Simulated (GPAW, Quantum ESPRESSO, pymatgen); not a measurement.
# Ag (Silver): is the PBE cell converged?, part 2 of 2

The experiment: a structure determination of Ag (Silver) (doi:10.1007/BF01174717, 1988; from the Crystallography Open Database) gives coordinates of symmetry Fm-3m and, in the standard setting, a = 4.0860 Å, at 293 K. Of 2 other database entries left by a screen for date, conditions and known doubts (one for each paper, copies merged, outliers from papers on other subjects dropped), 2 agree within 0.3 % on the edges; their volumes differ by less than 0.1 %. The database also has entries of this formula in P6_3/mmc, which weren't examined. The calculations give a static lattice, without the thermal and zero-point expansion that the measured cell holds, so a cell somewhat smaller than measured can be the better one. The base settings aren't converged: a higher cutoff moves the PBE volume by +1.7 %. Before PBE is judged against this, how far do numerical settings and the program move its result?

Plane-wave DFT relaxations.

So far, final volume (Å³): step 2 (PBE, the base run (Quantum ESPRESSO, GBRV 1.5 ultrasoft)) 17.6; step 3 (k-mesh 7×7×7) 17.5; step 4 (cutoff 734.707 eV, other density grid) 17.9; step 5 (k-mesh 10×10×10) 17.6.

## Step 6: PBE, k-mesh 18×18×18

Level of this step: DFT, PBE, plane waves, GBRV 1.5 ultrasoft potentials, scalar-relativistic, no spin, cell and ions relaxed at zero pressure, no thermal or zero-point expansion (Quantum ESPRESSO).

This run takes the base input with another k-mesh, to see whether the cell has converged in Brillouin-zone sampling.

pw.in

```
&control
  calculation = 'vc-relax'
  pseudo_dir = './'
  outdir = './tmp'
  disk_io = 'none'
  tstress = .true.
  tprnfor = .true.
  forc_conv_thr = 3.89e-04
  etot_conv_thr = 1.0e-4
  nstep = 60
/
&system
  ibrav = 0
  nat = 1
  ntyp = 1
  ecutwfc = 40
  ecutrho = 240
  occupations = 'smearing'
  smearing = 'fd'
  degauss = 0.00367
/
&electrons
  conv_thr = 5.0e-09
  mixing_beta = 0.4
  electron_maxstep = 120
/
&ions
/
&cell
  press_conv_thr = 0.15
/
ATOMIC_SPECIES
  Ag 107.868 ag_pbe_v1.4.uspp.F.UPF
CELL_PARAMETERS angstrom
  0.00000000 2.04300000 2.04300000
  2.04300000 0.00000000 2.04300000
  2.04300000 2.04300000 0.00000000
ATOMIC_POSITIONS crystal
  Ag 0.00000000 0.00000000 0.00000000
K_POINTS automatic
  18 18 18 0 0 0
```

Launch:

```sh
OMP_NUM_THREADS=1 mpirun -n 4 pw.x -nk 4 -in pw.in > pw.x.log
```

The log of the run:

```text
[banner, memory and clock lines left out]
Program PWSCF v.7.5 starts

          URL

     Message from routine setup:
     using ibrav=0 with symmetry is DISCOURAGED, use correct ibrav instead

     G-vector sticks info

     bravais-lattice index     =            0
     lattice parameter (alat)  =       5.4599  a.u.
     unit-cell volume          =     115.0884 (a.u.)^3
     number of atoms/cell      =            1
[...]
Total force =     0.000000     Total SCF correction =     0.000000

     Computing stress (Cartesian axis) and pressure

          total   stress  (Ry/bohr**3)                   (kbar)     P=       -1.39
[...]
-0.00000000  -0.00000943  -0.00000000           -0.00       -1.39       -0.00
  -0.00000000  -0.00000000  -0.00000943           -0.00       -0.00       -1.39

     Message from routine punch:
     Nothing written, as per user request (disk_io='none')

     [... timings left out ...]
[key lines of the parts left out:]
!    total energy              =    -295.62137488 Ry
the Fermi energy is    16.6926 ev
convergence has been achieved in   9 iterations
```

Wall time 31 s (4 MPI ranks of Arm Neoverse N1, shared host); peak memory 0.23 GiB.

Conventional cell: a = 4.1260 Å (+0.98 %); volume 17.560 Å³ an atom.

PBE, k-mesh 18×18×18: volume error +3.0 %, against +3.0 % for PBE; the edges move by 0.01 % at most.

## Step 7: PBE (GPAW)

PBE is run once more in GPAW, as an independent check.

An ASE script drives it: GPAW 26.7.0, plane waves to 700 eV, k-mesh 14×14×14, Fermi–Dirac 0.05 eV, symmetry fixed, BFGS on atoms and cell to 0.01 eV/Å.

Launch:

```sh
OMP_NUM_THREADS=1 mpirun -n 4 gpaw python run.py > run.log
```

The log of the run:

```text
Step     Time          Energy          fmax
BFGS:    0 --:--:--       -2.857149        0.485577
BFGS:    1 --:--:--       -2.864760        0.248640
BFGS:    2 --:--:--       -2.867659        0.019496
BFGS:    3 --:--:--       -2.867677        0.000859
converged: True
cell: [ 2.93242  2.93242  2.93242 60.      60.      60.     ]
pressure (GPa): 0.008
```

Hardware: 4 MPI ranks.

Conventional cell: a = 4.1471 Å (+1.49 %); volume 17.831 Å³ an atom.

PBE (GPAW): volume error +4.6 %, against +3.0 % for PBE; the edges move by 0.50 % at most; the base run's own cutoff isn't converged, which accounts for much of it.

## Step 8: PBE (QE, PseudoDojo)

Quantum ESPRESSO runs PBE again with another set of potentials, PseudoDojo 0.4.1 norm-conserving, and a cutoff of 1143 eV that wasn't tested.

pw.in: that of step 6 with these lines changed.

```diff
@@ -15,4 +15,4 @@
   ntyp = 1
-  ecutwfc = 40
-  ecutrho = 240
+  ecutwfc = 84
+  ecutrho = 336
   occupations = 'smearing'
@@ -32,3 +32,3 @@
 ATOMIC_SPECIES
-  Ag 107.868 ag_pbe_v1.4.uspp.F.UPF
+  Ag 107.868 Ag.upf
 CELL_PARAMETERS angstrom
@@ -40,2 +40,2 @@
 K_POINTS automatic
-  18 18 18 0 0 0
+  14 14 14 0 0 0
```

Launch:

```sh
OMP_NUM_THREADS=1 mpirun -n 4 pw.x -nk 4 -in pw.in > pw.x.log
```

The log of the run:

```text
[banner, memory and clock lines left out]
Program PWSCF v.7.5 starts

          URL

     Message from routine setup:
     using ibrav=0 with symmetry is DISCOURAGED, use correct ibrav instead

     G-vector sticks info

     bravais-lattice index     =            0
     lattice parameter (alat)  =       5.4599  a.u.
     unit-cell volume          =     115.0884 (a.u.)^3
     number of atoms/cell      =            1
[...]
Total force =     0.000000     Total SCF correction =     0.000000

     Computing stress (Cartesian axis) and pressure

          total   stress  (Ry/bohr**3)                   (kbar)     P=        1.35
[...]
-0.00000000   0.00000917  -0.00000000           -0.00        1.35       -0.00
  -0.00000000  -0.00000000   0.00000917           -0.00       -0.00        1.35

     Message from routine punch:
     Nothing written, as per user request (disk_io='none')

     [... timings left out ...]
[key lines of the parts left out:]
!    total energy              =    -310.03806354 Ry
the Fermi energy is    16.4102 ev
convergence has been achieved in  12 iterations
```

The job ended after 47 s (4 MPI ranks; peak memory 0.23 GiB; 3.1 min of CPU time).

Conventional cell: a = 4.1453 Å (+1.45 %); volume 17.808 Å³ an atom.

PBE (QE, PseudoDojo): volume error +4.4 %, against +3.0 % for PBE; the edges move by 0.46 % at most; the base run's own cutoff isn't converged, which accounts for much of it.

## Step 9: All runs together

| run | Δa (%) | ΔV (%) | wall time |
| --- | --- | --- | --- |
| PBE | +0.99 | +3.0 | 19 s |
| PBE, k-mesh 7×7×7 | +0.84 | +2.5 | 5.7 s |
| PBE, cutoff 735 eV | +1.56 | +4.7 | 23 s |
| PBE, k-mesh 10×10×10 | +1.08 | +3.3 | 9.7 s |
| PBE, k-mesh 18×18×18 | +0.98 | +3.0 | 31 s |
| PBE (GPAW) | +1.49 | +4.6 | – |
| PBE (QE, PseudoDojo) | +1.45 | +4.4 | 47 s |

Quantum ESPRESSO times are on 4 MPI ranks of Arm Neoverse N1, shared host.

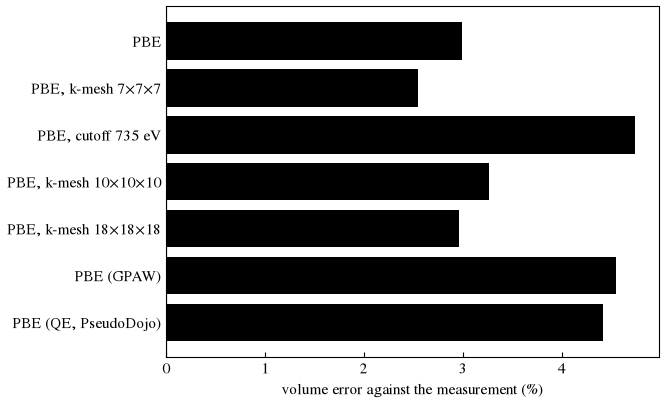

Volume error of each run; bars to the left are cells smaller than measured.

## Step 10: What came out

| Quantity | Value |
| --- | --- |
| measured volume | 17.054 Å³ an atom |
| PBE, base settings | 17.564 Å³ an atom (+3.0 %) |
| range over the runs of the table | +2.5 to +4.7 % |

In words: Among the runs of the table, settings and programs move the PBE volume by 1.8 points at most (PBE, cutoff 735 eV) and single edges by 0.57 %, against a volume error of +3.0 % in the base run. A denser mesh and a higher cutoff move no edge by more than 0.58 %, so the base run isn't converged beyond that, and a plateau wasn't shown. The change in volume isn't small beside the error itself, so the nearness to experiment shouldn't be read finely. Across programs and their potentials the volume differs by +1.6 points (PBE (GPAW)) and +1.4 points (PBE (QE, PseudoDojo)); against the run at the higher cutoff the differences are -0.2 and -0.3 points. For PBE (GPAW), the base run's own cutoff isn't converged, which accounts for much of it. For PBE (QE, PseudoDojo), the base run's own cutoff isn't converged, which accounts for much of it. Thermal and zero-point motion add to the measured volume, from a few tenths of a percent in stiff or open networks to a few percent in soft salts, soft metals and crystals of the lightest elements. A static lattice lacks it, so the fair target lies below the measured volume, by an amount that wasn't calculated. The series held 12 more runs that this account leaves out, of which 2 used unsound settings on purpose. Their results may lie outside the ranges given here.

[Logs are printed without paths, hosts, clocks, repeated set-up lines and the standing remarks that a program may print on its own settings, such as how far it seeks lower states.]

[Hosts, paths, dates, database ids (printed as entryN), source tags and the programs' standing remarks are cut or masked in the printed files.]

[Quantum ESPRESSO's closing line is left out.]
